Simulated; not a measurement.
# Where the states of a Mo(100) film live

A slab of Mo (space group Im3̄m) with (100) faces, 8 atomic planes thick (a = 3.147 Å in the plane). Left: states weighed by their share in the top layers of the slab and the vacuum above. Right: by their share in a slice in the middle. Computed with PBEsol (a plane-wave cutoff of 420 eV and 12 × 12 × 1 k-points). Zero is the Fermi level.

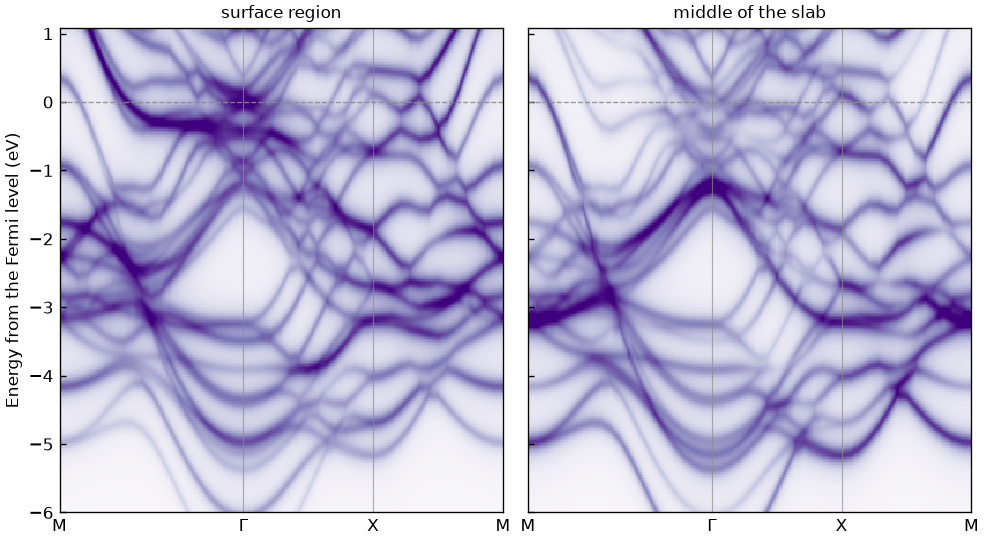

## Questions

1. Which states would you call surface states, and how can you tell?
2. Why are there so many separate lines?

## Answers

1. Those with their weight in the outer layers and next to none in the middle, such as the level at −0.02 eV at Γ. With only 8 planes, though, a film level with a node in the middle can look much the same.
2. The slab is 8 atomic planes thick, so each bulk band appears as a bundle of standing waves across the film.

Levels at the labelled points that keep to the outer layers:

| point | energy (eV) | weight in the two outer regions (%) | weight in the middle region (%) |
| --- | --- | --- | --- |
| Γ | −0.02 | 99 | 0 |

For comparison, half of all levels shown have more than 52 % of their weight in the outer regions and more than 32 % in the middle one. In a film of 8 planes other surface states can reach the middle too and so miss this list.

For this picture levels are drawn 180 meV wide (full width at half height), and joined by number between the computed points, so a crossing can look like a narrow gap; dark means much weight. Each panel has its own colour scale. Spin–orbit coupling is left out.

Measured cost: 36 s on 4 threads of Intel Xeon at 2.50GHz (Skylake/Cascade Lake), shared host (SCF, states at listed k-points and DOS, PBEsol, Mo, 8 atoms, k-mesh 12×12×1, cutoff 420 eV).
